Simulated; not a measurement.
The crystal is ZrO2 (P2_1/c).

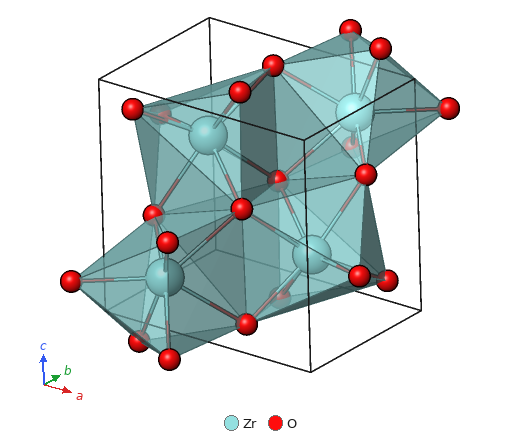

The structure (zirconium light teal, oxygen red). Some periodic images of atoms are drawn too.

```
Zr O
1.0
     5.14620    0.00000    0.00000
     0.00000    5.20820    0.00000
    -0.85434    0.00000    5.24639
Zr O
4 8
Direct
  0.27540 0.03950 0.20830
  0.72460 0.53950 0.29170
  0.72460 0.96050 0.79170
  0.27540 0.46050 0.70830
  0.07000 0.33170 0.34470
  0.93000 0.83170 0.15530
  0.93000 0.66830 0.65530
  0.07000 0.16830 0.84470
  0.44960 0.75690 0.47920
  0.55040 0.25690 0.02080
  0.55040 0.24310 0.52080
  0.44960 0.74310 0.97920
```

The cell and positions come from the Crystallography Open Database and are kept as given unless a step says otherwise.

Gaps computed with an electronic-structure code without a self-energy: LDA 3.59 eV, PBE 3.71 eV, PBE+SOC 3.71 eV, HSE06 5.26 eV, PBE0 6.02 eV and DDH-PBE0 5.46 eV.

Question: Estimate the G0W0@PBE gap with 4×4×4 mesh, 771 empty bands, screening to 180 eV, PAW set soft_1 files.

About 5.20 eV: on its mesh the run moves the gap from 3.71 eV by +1.49 eV. Among the scalar-relativistic levels given, HSE06 is nearest (+0.06 eV). Bands and cutoff are finite, so the gap is not at the basis limit. The miss can reach some tenths of an eV and take either sign; the mesh is an error of its own. The many-body steps are scalar-relativistic: spin-orbit coupling is not in them.

Wall times in the study that this comes from, which may hold more runs than are used here (ZrO2, 12 atoms), all on 1 × NVIDIA H100 80GB HBM3 (shared by up to 6 runs) with 3 threads of AMD EPYC 7R13 (Zen 3), shared host:

| run | level | k-mesh | cutoff | empty bands | screening cutoff | frequencies | runs | wall time |
| --- | --- | --- | --- | --- | --- | --- | --- | --- |
| SCF and bands | PBE | 4×4×4 | 420 eV | – | – | – | 1 | 14 s |
| G0W0 | PBE | 2×2×2 to 4×4×4 | 420 eV to 930 eV | 126 to 771 | 54 eV to 180 eV | contour deformation; plasmon pole | 7 | 15 s to 3 min each |
| SCF and bands | HSE06 | 4×4×4 | 420 eV | – | – | – | 1 | 56 s |
| SCF and bands | PBE, spin-orbit | 4×4×4 | 420 eV | – | – | – | 1 | 16 s |
| G0W0 | HSE06 | 4×4×4 | 420 eV | 358 | 108 eV | contour deformation | 1 | 3.2 min |
| SCF and optical response | PBE | 4×4×4 | 420 eV | – | – | – | 1 | 55 s |
| dielectric response | PBE | 4×4×4 | 420 eV | – | – | – | 1 | 43 s |
| G0W0 (altered settings) | PBE | 2×2×2 | 420 eV | 319 | 100 eV | contour deformation | 1 | 9.3 s |
| SCF and bands | PBE0 | 4×4×4 | 420 eV | – | – | – | 1 | 50 s |
| SCF and bands | LDA | 4×4×4 | 420 eV | – | – | – | 1 | 8.5 s |
| G0W0 | PBE0 | 4×4×4 | 420 eV | 358 | 108 eV | contour deformation | 1 | 2.5 min |
| SCF and bands | dielectric-dependent PBE0 | 4×4×4 | 420 eV | – | – | – | 1 | 69 s |

[Paths, hosts, dates, memory and timing lines, banners, echoed tables and standing remarks are left out of the program output.]

[Logs are printed without paths, hosts, clocks, repeated set-up lines and the standing remarks that a program may print on its own settings, such as how far it seeks lower states.]

[Runs of the session that timed out or met a known fault of the program may be left out.]

[Cells called generated may have been cut or substituted from an entry of the Crystallography Open Database or the Materials Project.]

[Hosts, paths, dates, database ids (printed as entryN), source tags and the programs' standing remarks are cut or masked in the printed files.]
